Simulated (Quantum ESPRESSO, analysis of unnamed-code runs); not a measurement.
**MgS (Fm-3m):H_i (+1), modes by finite differences (Quantum ESPRESSO)**

Aim: the highest vibrational modes at H_i in MgS (Fm-3m), charge +1, from forces under small displacements. Model: a cell of 54 host atoms with 1 H put in.

Method: Quantum ESPRESSO plane-wave DFT, PBEsol, GBRV 1.5 PBEsol potentials; relaxation and finite-displacement force constants of a defect supercell, in Quantum ESPRESSO 7.5.

**1. The starting structure**

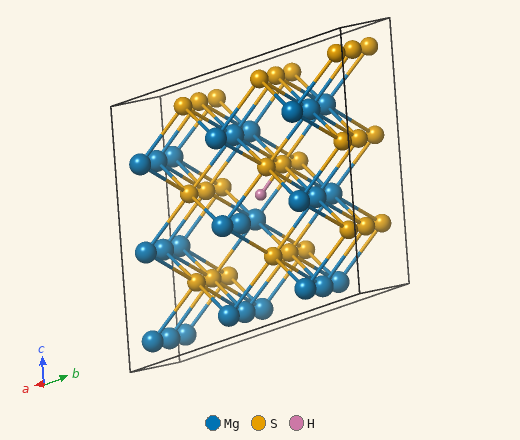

The cell as given, slightly off an axis (magnesium blue, sulfur orange, hydrogen pink).

The cell holds 55 atoms: 27 Mg, 27 S and 1 H. Its edges and angles: a = 10.987 Å, b = 10.987 Å, c = 10.987 Å, α = 60.0°, β = 60.0°, γ = 60.0°. It derives from MgS. Nearest the centre at fractional (0.587, 0.413, 0.413): H55 at 0.03 Å, Mg45 at 1.24 Å, S28 at 1.35 Å, S26 at 2.87 Å, S44 at 2.88 Å, S22 at 2.88 Å, S40 at 2.89 Å, Mg47 at 2.91 Å. The cell carries charge +1.

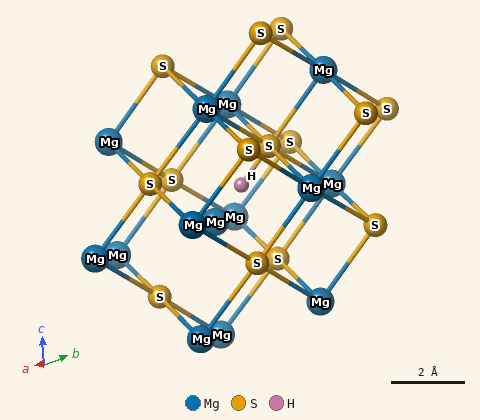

The atoms within 5 Å of the centre.

The host's cell was relaxed beforehand at this level; the supercell's shortest repeat is 11.0 Å, and it is sampled at the zone centre.

**2. Relaxation**

Harmonic modes want a structure without forces; the start is slightly displaced and has no symmetry.

Input file pw.in:

```
&CONTROL
  calculation = 'relax'
  prefix = 'pwscf'
  outdir = './tmp'
  pseudo_dir = './pseudo'
  tprnfor = .true.
  disk_io = 'low'
  nstep = 90
  forc_conv_thr = 0.00047
  etot_conv_thr = 0.0001
/
&SYSTEM
  ibrav = 0
  nat = 55
  ntyp = 3
  ecutwfc = 45
  ecutrho = 360
  nbnd = 224
  occupations = 'smearing'
  smearing = 'fd'
  degauss = 0.00073499
  tot_charge = 1
  nosym = .true.
/
&ELECTRONS
  conv_thr = 6d-08
  electron_maxstep = 100
  mixing_beta = 0.5
/
&IONS
  ion_dynamics = 'bfgs'
/
ATOMIC_SPECIES
Mg    24.3050 mg_pbesol_v1.4.uspp.F.UPF
S     32.0600 s_pbesol_v1.4.uspp.F.UPF
H      1.0080 h_pbesol_v1.4.uspp.F.UPF
CELL_PARAMETERS angstrom
   0.0000000000    7.7690787152    7.7690787152
   7.7690787152    0.0000000000    7.7690787152
   7.7690787152    7.7690787152    0.0000000000
ATOMIC_POSITIONS crystal
Mg     0.0000225679   -0.0005518543    0.0005542294
S      0.1661301885    0.1652885423    0.1663252979
Mg     0.0007605778   -0.0017108961    0.3351603505
S      0.1680830546    0.1659393314    0.4995293652
Mg    -0.0010282437    0.0009717663    0.6658984270
S      0.1642560203    0.1681937801    0.8331486632
Mg    -0.0011874478    0.3309648864   -0.0013023025
S      0.1659319357    0.5012584694    0.1649542996
Mg    -0.0027613716    0.3312355193    0.3357337916
S      0.1672492656    0.4996361702    0.4993237588
Mg     0.0000713052    0.3313727712    0.6656729485
S      0.1676920790    0.4974154556    0.8343562307
Mg     0.0003217671    0.6652181243    0.0013857518
S      0.1669427109    0.8331804346    0.1666038990
Mg     0.0025678908    0.6667222981    0.3309124488
S      0.1691050652    0.8311253753    0.4992208381
Mg     0.0032862455    0.6648521395    0.6672426871
S      0.1684530703    0.8326603621    0.8316908005
Mg     0.3341106215   -0.0009057152    0.0005412277
S      0.5000923013    0.1652698434    0.1693517653
Mg     0.3328128297    0.0007662246    0.3329593147
S      0.5003974380    0.1658904270    0.4984840865
Mg     0.3322935675   -0.0015156101    0.6699175479
S      0.4994682053    0.1633516350    0.8351141244
Mg     0.3349000229    0.3341936014   -0.0017545244
S      0.4986627824    0.5006255968    0.1673721233
Mg     0.3346324255    0.3312078402    0.3349757664
S      0.5005169522    0.4992498725    0.5001638024
Mg     0.3324371804    0.3342072414    0.6654118558
S      0.5021844265    0.4990765116    0.8334003857
Mg     0.3336737744    0.6656700290    0.0009500228
S      0.4995422782    0.8349174095    0.1671139634
Mg     0.3332844561    0.6634560761    0.3340515564
S      0.5008021457    0.8307936696    0.4986099914
Mg     0.3345390561    0.6638551103    0.6697949648
S      0.5012765614    0.8330086479    0.8324533516
Mg     0.6673162984    0.0007066352   -0.0010472278
S      0.8317571187    0.1680900035    0.1662471315
Mg     0.6658654786    0.0013028674    0.3320985954
S      0.8352860447    0.1650860958    0.4999240878
Mg     0.6658953931    0.0005422699    0.6662968235
S      0.8345199399    0.1661806061    0.8299622835
Mg     0.6678531771    0.3287755805    0.0004480627
S      0.8325386016    0.5022987539    0.1658289712
Mg     0.6662625286    0.3361492414    0.3307702568
S      0.8316136040    0.5011908707    0.5015926778
Mg     0.6669401560    0.3351809193    0.6645104206
S      0.8330421841    0.4987595074    0.8335256477
Mg     0.6672511156    0.6685092803   -0.0030513923
S      0.8344274146    0.8322649783    0.1674375201
Mg     0.6664808215    0.6657708565    0.3328884372
S      0.8326738462    0.8334137524    0.4999349479
Mg     0.6688153638    0.6677115095    0.6629601672
S      0.8332893762    0.8340285769    0.8313421191
H      0.5840685035    0.4155288969    0.4131241669
K_POINTS gamma
```

Started as:

```bash
OMP_NUM_THREADS=1 mpirun -n 4 pw.x -in pw.in > pw.out
```

The program printed:

```text
[shortened: banners, details of potentials and solvers, and blank lines are left out]
     gamma-point specific algorithms are used
     one sub-group per band group will be used
     scalapack distributed-memory algorithm (size of sub-group:  2*  2 procs)
     bravais-lattice index     =            0
     lattice parameter (alat)  =      20.7627  a.u.
     unit-cell volume          =    6329.0010 (a.u.)^3
     number of atoms/cell      =           55
     number of atomic types    =            3
     number of electrons       =       432.00
     number of Kohn-Sham states=          224
     kinetic-energy cutoff     =      45.0000  Ry
     charge density cutoff     =     360.0000  Ry
     scf convergence threshold =      6.0E-08
     mixing beta               =       0.5000
     number of iterations used =            8  plain     mixing
     energy convergence thresh.=      1.0E-04
     force convergence thresh. =      4.7E-04
     Exchange-correlation= SLA  PW   PSX  PSC
                           (   1   4  10   8   0   0   0)
     nstep                     =           90
     crystal axes: (cart. coord. in units of alat)
               a(1) = (   0.000000   0.707107   0.707107 )
               a(2) = (   0.707107   0.000000   0.707107 )
               a(3) = (   0.707107   0.707107   0.000000 )
     PseudoPot. # 1 for Mg read from file:
     mg_pbesol_v1.4.uspp.F.UPF
     Pseudo is Ultrasoft, Zval = 10.0
[...]
PseudoPot. # 2 for S  read from file:
     s_pbesol_v1.4.uspp.F.UPF
     Pseudo is Ultrasoft + core correction, Zval =  6.0
[...]
PseudoPot. # 3 for H  read from file:
     h_pbesol_v1.4.uspp.F.UPF
     Pseudo is Ultrasoft, Zval =  1.0
     atomic species   valence    mass     pseudopotential
     Mg               10.00    24.30500     Mg( 1.00)
     S                 6.00    32.06000     S ( 1.00)
     H                 1.00     1.00800     H ( 1.00)
     No symmetry found
     site n.     atom                  positions (alat units)
         1        Mg     tau(   1) = (   0.0000017   0.0004079  -0.0003743  )
         2        S      tau(   2) = (   0.2344864   0.2350815   0.2343484  )
         3        Mg     tau(   3) = (   0.2357844   0.2375320  -0.0006720  )
         4        S      tau(   4) = (   0.4705574   0.4720733   0.2361895  )
[...]
number of k points=     1  Fermi-Dirac smearing, width (Ry)=  0.0007
                       cart. coord. in units 2pi/alat
        k(    1) = (   0.0000000   0.0000000   0.0000000), wk =   2.0000000
     Dense  grid:   365191 G-vectors     FFT dimensions: ( 125, 125, 125)
     Smooth grid:   129154 G-vectors     FFT dimensions: (  90,  90,  90)
     starting charge     424.8929, renormalised to     432.0000
     Self-consistent Calculation
     iteration #  1     ecut=    45.00 Ry     beta= 0.50
     total energy              =   -4032.24465194 Ry
     estimated scf accuracy    <       4.61627912 Ry
     iteration #  2     ecut=    45.00 Ry     beta= 0.50
     total energy              =   -4033.20130784 Ry
     estimated scf accuracy    <       0.29274710 Ry
     iteration #  3     ecut=    45.00 Ry     beta= 0.50
     total energy              =   -4033.22984904 Ry
     estimated scf accuracy    <       0.07100470 Ry
[...]
[... 581 further cycles ...]
[...]
estimated scf accuracy    <       0.00000012 Ry
     iteration #  4     ecut=    45.00 Ry     beta= 0.50
     total energy              =   -4033.48230326 Ry
     estimated scf accuracy    <       0.00000001 Ry
     iteration #  5     ecut=    45.00 Ry     beta= 0.50
     total energy              =   -4033.48230326 Ry
     estimated scf accuracy    <          1.1E-09 Ry
     iteration #  6     ecut=    45.00 Ry     beta= 0.50
     End of self-consistent calculation
          k = 0.0000 0.0000 0.0000 ( 16156 PWs)   bands (ev):
   -68.1357 -68.1326 -68.1222 -68.1218 -68.1213 -68.1206 -68.0410 -68.0365
   -68.0357 -68.0077 -68.0073 -68.0072 -68.0065 -68.0052 -68.0051 -68.0039
   -68.0027 -67.9862 -67.9827 -67.9827 -67.9824 -67.9820 -67.9798 -67.9793
   -67.9591 -67.9583 -67.9200 -35.1169 -35.1140 -35.1074 -35.1064 -35.0910
[...]
the Fermi energy is     8.0386 ev
!    total energy              =   -4033.48230326 Ry
     estimated scf accuracy    <          1.5E-10 Ry
     smearing contrib. (-TS)   =       0.00000000 Ry
     internal energy E=F+TS    =   -4033.48230326 Ry
     The total energy is F=E-TS. E is the sum of the following terms:
     one-electron contribution =   -2647.88703290 Ry
     hartree contribution      =    1375.09240357 Ry
     xc contribution           =    -678.75803659 Ry
     ewald contribution        =   -2081.92963735 Ry
     convergence has been achieved in   6 iterations
     Forces acting on atoms (cartesian axes, Ry/au):
     atom    1 type  1   force =    -0.00002040    0.00000349    0.00014548
     atom    2 type  2   force =     0.00004664   -0.00003166   -0.00005512
     atom    3 type  1   force =     0.00001498    0.00000998    0.00000310
     atom    4 type  2   force =     0.00005715   -0.00003718    0.00000757
[...]
Total force =     0.001354     Total SCF correction =     0.000046
     Energy error            =      4.8E-06 Ry
     Gradient error          =      5.1E-04 Ry/Bohr
     number of scf cycles    =  82
     number of bfgs steps    =  81
     energy             old  =   -4033.4822984922 Ry
     energy             new  =   -4033.4823032641 Ry
     CASE: energy            _new < energy            _old
     new trust radius        =       0.0048100660 bohr
     new conv_thr            =       0.0000000006 Ry
ATOMIC_POSITIONS (crystal)
Mg               0.0016772838       -0.0022175601       -0.0018200000
S                0.1688959929        0.1649992497        0.1664685067
Mg               0.0017694210       -0.0020028219        0.3336070075
S                0.1693116306        0.1655310899        0.5013001305
[...]
Self-consistent Calculation
     iteration #  1     ecut=    45.00 Ry     beta= 0.50
     total energy              =   -4033.48230636 Ry
     estimated scf accuracy    <       0.00000220 Ry
     iteration #  2     ecut=    45.00 Ry     beta= 0.50
     total energy              =   -4033.48230668 Ry
     estimated scf accuracy    <       0.00000046 Ry
     iteration #  3     ecut=    45.00 Ry     beta= 0.50
     total energy              =   -4033.48230677 Ry
     estimated scf accuracy    <       0.00000008 Ry
     iteration #  4     ecut=    45.00 Ry     beta= 0.50
     total energy              =   -4033.48230677 Ry
     estimated scf accuracy    <       0.00000001 Ry
     iteration #  5     ecut=    45.00 Ry     beta= 0.50
     total energy              =   -4033.48230677 Ry
     estimated scf accuracy    <          9.9E-10 Ry
     iteration #  6     ecut=    45.00 Ry     beta= 0.50
     End of self-consistent calculation
          k = 0.0000 0.0000 0.0000 ( 16156 PWs)   bands (ev):
   -68.1349 -68.1336 -68.1216 -68.1216 -68.1214 -68.1206 -68.0413 -68.0358
   -68.0352 -68.0077 -68.0075 -68.0074 -68.0067 -68.0053 -68.0048 -68.0041
   -68.0033 -67.9866 -67.9829 -67.9823 -67.9822 -67.9815 -67.9795 -67.9792
   -67.9588 -67.9585 -67.9213 -35.1161 -35.1149 -35.1067 -35.1057 -35.0912
[...]
the Fermi energy is     8.0385 ev
!    total energy              =   -4033.48230677 Ry
     estimated scf accuracy    <          1.8E-10 Ry
     smearing contrib. (-TS)   =       0.00000000 Ry
     internal energy E=F+TS    =   -4033.48230677 Ry
     The total energy is F=E-TS. E is the sum of the following terms:
     one-electron contribution =   -2647.89043570 Ry
     hartree contribution      =    1375.09415620 Ry
     xc contribution           =    -678.75791755 Ry
     ewald contribution        =   -2081.92810973 Ry
     convergence has been achieved in   6 iterations
     Forces acting on atoms (cartesian axes, Ry/au):
     atom    1 type  1   force =    -0.00000442    0.00006572    0.00016716
     atom    2 type  2   force =     0.00004509   -0.00005195   -0.00005377
     atom    3 type  1   force =     0.00000170    0.00003430    0.00000027
     atom    4 type  2   force =     0.00006201   -0.00003791   -0.00000460
[...]
Total force =     0.001164     Total SCF correction =     0.000052
     Energy error            =      3.5E-06 Ry
     Gradient error          =      3.4E-04 Ry/Bohr
     bfgs converged in  83 scf cycles and  82 bfgs steps
     (criteria: energy <  1.0E-04 Ry, force <  4.7E-04 Ry/Bohr)
     End of BFGS Geometry Optimization
     Final energy             =   -4033.4823067743 Ry
Begin final coordinates
ATOMIC_POSITIONS (crystal)
Mg               0.0016772838       -0.0022175601       -0.0018200000
S                0.1688959929        0.1649992497        0.1664685067
Mg               0.0017694210       -0.0020028219        0.3336070075
S                0.1693116306        0.1655310899        0.5013001305
[...]
End final coordinates
   JOB DONE.
```

The job ended after 1.7 h (4 MPI ranks of Intel Xeon Platinum 8259CL at 2.50GHz (Skylake/Cascade Lake), shared host; peak memory 2.4 GiB).

Step by step (22 of 83):

```tsv
step	energy less that of the first step (eV)
0	0.0000
4	-2.6408
8	-2.8373
12	-2.8636
16	-2.8914
20	-3.0388
23	-3.1636
27	-3.2376
31	-3.2580
35	-3.2632
39	-3.2649
43	-3.2658
47	-3.2668
51	-3.2705
55	-3.2800
59	-3.3044
62	-3.3143
66	-3.3204
70	-3.3237
74	-3.3256
78	-3.3268
82	-3.3271
```

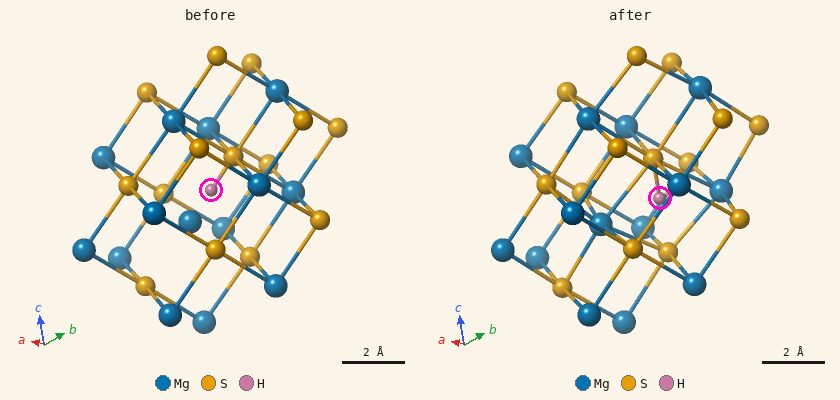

Before and after: the atoms that start within 5 Å of the centre. H55, which moves most, is ringed if it is among them.

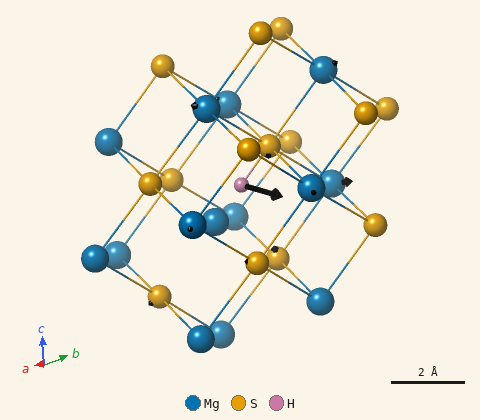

Displacements in the relaxation near the centre, exaggerated; the longest in the cell stands for 1.08 Å.

The atoms that moved most (Å):

```tsv
atom	dx	dy	dz	length
H55	0.226	-1.055	0.003	1.079
Mg45	-0.239	0.188	-0.020	0.304
Mg33	0.156	-0.212	0.022	0.264
Mg47	-0.045	0.158	-0.018	0.165
S26	0.090	0.134	0.003	0.161
Mg35	0.109	-0.051	0.011	0.121
S28	-0.085	-0.066	0.000	0.107
S38	-0.092	0.033	-0.001	0.097
```

From the first step to the last the energy fell by 3.327 eV, and the largest move was 1.08 Å (H55).

**3. Displaced atoms**

Forces at +u and −u give one row of force constants by a central difference; the threshold is tighter, since small differences of forces are read.

5 atoms, the light atom and those nearest to it (S26, S28, Mg33, Mg45 and H55) are moved by ±0.015 Å along x, y and z, one at a time: 30 runs. The first:

Input file pw.in:

```
&CONTROL
  calculation = 'scf'
  prefix = 'pwscf'
  outdir = './tmp'
  pseudo_dir = './pseudo'
  tprnfor = .true.
  disk_io = 'low'
/
&SYSTEM
  ibrav = 0
  nat = 55
  ntyp = 3
  ecutwfc = 45
  ecutrho = 360
  nbnd = 224
  occupations = 'smearing'
  smearing = 'fd'
  degauss = 0.00073499
  tot_charge = 1
  nosym = .true.
/
&ELECTRONS
  conv_thr = 1d-09
  electron_maxstep = 100
  mixing_beta = 0.5
  startingpot = 'file'
  startingwfc = 'file'
/
ATOMIC_SPECIES
Mg    24.3050 mg_pbesol_v1.4.uspp.F.UPF
S     32.0600 s_pbesol_v1.4.uspp.F.UPF
H      1.0080 h_pbesol_v1.4.uspp.F.UPF
CELL_PARAMETERS angstrom
   0.0000000000    7.7690787152    7.7690787152
   7.7690787152    0.0000000000    7.7690787152
   7.7690787152    7.7690787152    0.0000000000
ATOMIC_POSITIONS crystal
Mg     0.0016772838   -0.0022175601   -0.0018200000
S      0.1688959929    0.1649992497    0.1664685067
[... 19 atom lines left out ...]
S      0.5052284494    0.1634645140    0.5006381977
[... 3 atom lines left out ...]
S      0.5007758628    0.4989459785    0.1825174248
[... 1 atom line left out ...]
S      0.5017793245    0.4980354727    0.4904363289
[... 15 atom lines left out ...]
S      0.8364082429    0.4944440150    0.1695416795
Mg     0.6924266403    0.3074120762    0.3287805235
[... 9 atom lines left out ...]
H      0.5018173416    0.4981796260    0.3595635445
K_POINTS gamma
```

The program printed:

```text
[shortened: banners, details of potentials and solvers, and blank lines are left out]
[banner, memory and clock lines left out]
     gamma-point specific algorithms are used
     one sub-group per band group will be used
     bravais-lattice index     =            0
     lattice parameter (alat)  =      20.7627  a.u.
     unit-cell volume          =    6329.0010 (a.u.)^3
     number of atoms/cell      =           55
     number of atomic types    =            3
     number of electrons       =       432.00
     number of Kohn-Sham states=          224
     kinetic-energy cutoff     =      45.0000  Ry
     charge density cutoff     =     360.0000  Ry
     scf convergence threshold =      1.0E-09
     mixing beta               =       0.5000
     number of iterations used =            8  plain     mixing
     Exchange-correlation= SLA  PW   PSX  PSC
                           (   1   4  10   8   0   0   0)
     crystal axes: (cart. coord. in units of alat)
[...]
The initial density is read from file :
     ./tmp/pwscf.save/charge-density
     Self-consistent Calculation
     iteration #  1     ecut=    45.00 Ry     beta= 0.50
     total energy              =   -4033.47846855 Ry
     estimated scf accuracy    <       0.01200338 Ry
     iteration #  2     ecut=    45.00 Ry     beta= 0.50
[...]
total energy              =   -4033.48226809 Ry
     estimated scf accuracy    <          2.2E-09 Ry
     iteration # 10     ecut=    45.00 Ry     beta= 0.50
[...]
k = 0.0000 0.0000 0.0000 ( 16156 PWs)   bands (ev):
   -68.1353 -68.1335 -68.1320 -68.1236 -68.1236 -68.1066 -68.0416 -68.0336
[...]
the Fermi energy is     8.0398 ev
!    total energy              =   -4033.48226809 Ry
     estimated scf accuracy    <          1.5E-10 Ry
[...]
convergence has been achieved in  10 iterations
     Forces acting on atoms (cartesian axes, Ry/au):
     atom    1 type  1   force =    -0.00008887    0.00014440    0.00016855
[...]
Total force =     0.003524     Total SCF correction =     0.000039
```

Run time: 88 s. Hardware: 4 MPI ranks; peak memory 2.1 GiB; 5.9 min of CPU time.

Force on H55 when it is itself moved (eV/Å):

```tsv
move	Fx	Fy	Fz
−x	0.1053	0.0426	-0.0017
+x	-0.1011	-0.0394	-0.0013
−y	0.0412	0.1069	-0.0017
+y	-0.0408	-0.0999	-0.0014
−z	0.0049	0.0063	0.0159
+z	0.0053	0.0066	-0.0189
```

The 30 runs took 49 min together.

**4. The modes**

The force constants among the moved atoms are symmetrised, corrected on the diagonal by the sum over all atoms, weighted by the masses and diagonalised.

Frequencies (cm⁻¹): 116, 168, 171, 177, 196, 205, 219, 220, 236, 256, 275, 293, 565, 1067, 1649.

The highest, neighbours within 1.3 cm⁻¹ together:

```tsv
mode (cm⁻¹)	modes	mostly on	share
1649	1	H55	0.95
1067	1	H55	0.98
565	1	H55	0.97
293	1	2 Mg atoms	0.98
275	1	2 Mg atoms	0.70
256	1	2 Mg atoms	0.80
236	1	2 Mg atoms	0.95
219	2	2 Mg atoms	0.83
```

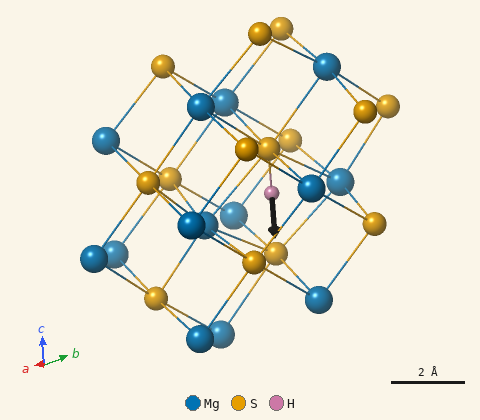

Displacements in the mode at 1649 cm⁻¹; arrows are exaggerated.

With one mass changed (modes that lie mostly on that atom and can be followed):

```tsv
atom	new mass (u)	mode (cm⁻¹)	with the new mass (cm⁻¹)	old over new
H55	2.014	1649	1194	1.382
H55	2.014	1067	761	1.402
H55	2.014	565	406	1.393
```

**5. What came out**

```yaml
atoms_displaced: 5
highest_modes: 1649, 1067, 565, 293 cm⁻¹
highest_mode_lies_on: H55, share 0.95
```

The highest mode lies at 1649 cm⁻¹, with a share of 0.95 on H55. In the relaxed cell the nearest neighbours of H55 are S28 at 1.44 Å, S26 at 1.96 Å and Mg33 at 2.12 Å. A mass of 2.01 u on H55 moves the 1649 cm⁻¹ mode to 1194 cm⁻¹, a ratio of 1.382 against 1.414 for the atom alone on a fixed wall. The host's spectrum isn't part of this session; modes inside it are discrete here only because the other atoms are held. The runs told in this session's steps took 2.5 h of wall time together, on 4 MPI ranks. Limits: harmonic modes at zero temperature, one cell at the zone centre, and PBEsol's own bond lengths, which move frequencies by a few per cent; hydrogen in a bridge or a short hydrogen bond is strongly anharmonic, and modes on the outer displaced atoms depend on the cut.

[Logs are printed without paths, hosts, clocks, repeated set-up lines and the standing remarks that a program may print on its own settings, such as how far it seeks lower states.]

[Hosts, paths, dates, database ids (printed as entryN), source tags and the programs' standing remarks are cut or masked in the printed files.]
